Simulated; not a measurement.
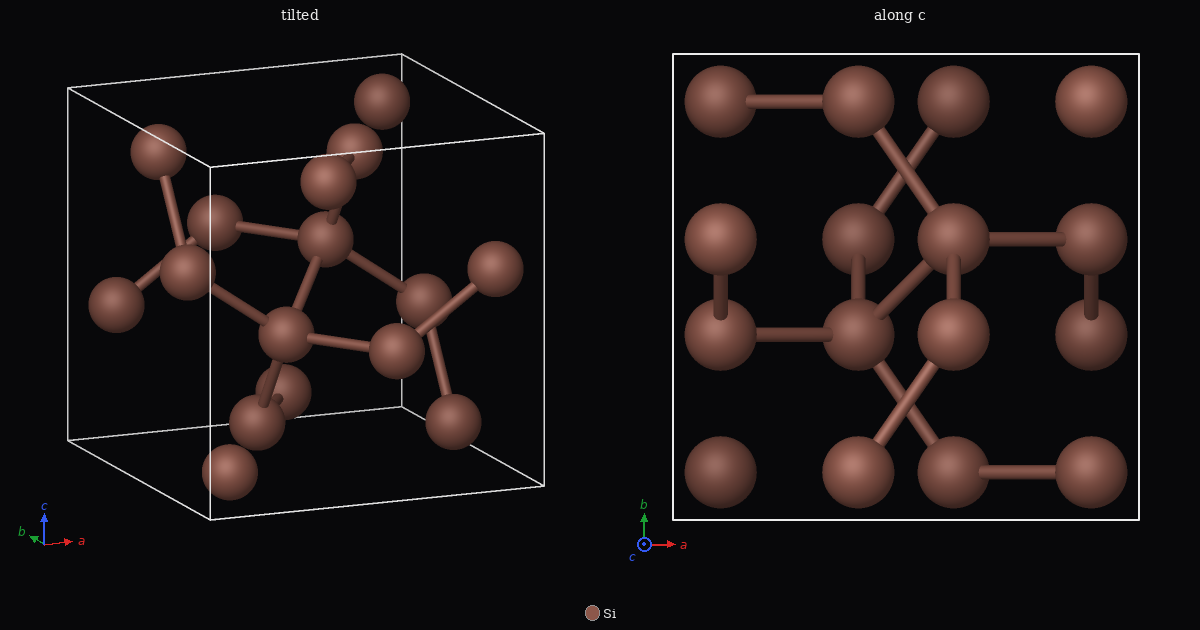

Ball-and-stick model, viewed slightly off an axis and along the c axis. The outline marks the conventional unit cell.

Pairs joined by sticks: Si–Si up to 2.58 Å (cut-off distances).

How many atoms belong to the cell?

Answer. 16 (silicon), counting shared atoms by their share.

What lattice type does the structure have?

Answer. Body-centred cubic.

State the space group and its number.

Answer. Ia-3 (No. 206), with Si on 16c.

How do the bonded atoms link up through the crystal?

Answer. The bonds build a three-dimensional framework.

The structure was taken from a structure as deposited in the Crystallography Open Database. Earlier steps of the study may have refined or changed the cell and positions. It went into a calculation with the program.
